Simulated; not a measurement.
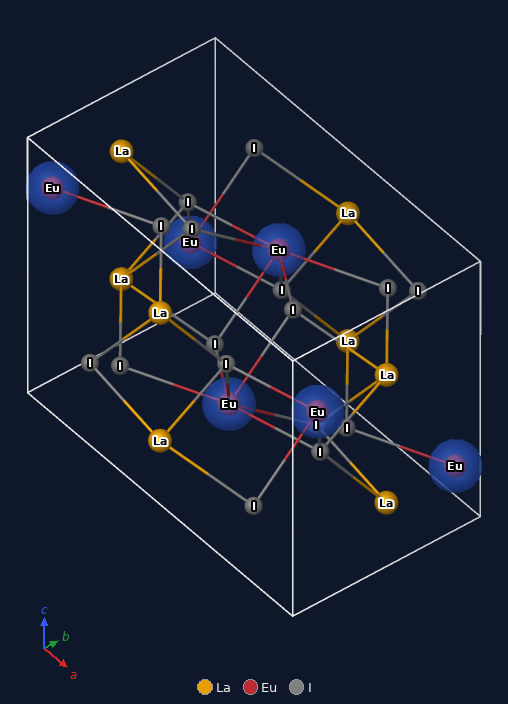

Figure. LaEuI4. Isosurfaces of the spin density at +0.6 (blue) and −0.6 e/Å³ (red), seen slightly off an axis. Sticks mark near contacts.

Space group C2/c; no Hubbard U on the f states and no spin–orbit coupling; spin-polarised.

The calculation used DFT PBEsol, scalar-relativistic, plane waves, PAW.

### Which atoms carry the moments, and with what signs?

The largest spin moments sit on Eu: +6.9 μB (×4) in one cell of 24 atoms: parallel moments (a ferromagnetic arrangement) in this solution. The cell of the calculation (12 atoms) carries 14.2 μB of net spin moment. Only one sign reaches the isovalue.

Timing: the PBEsol cell relaxation behind this (12 atoms in its input) needed 6.3 min of wall time on 8 threads of Arm Neoverse V2, with a peak memory of 4.3 GiB. The host was shared with other jobs. The program was a development build.
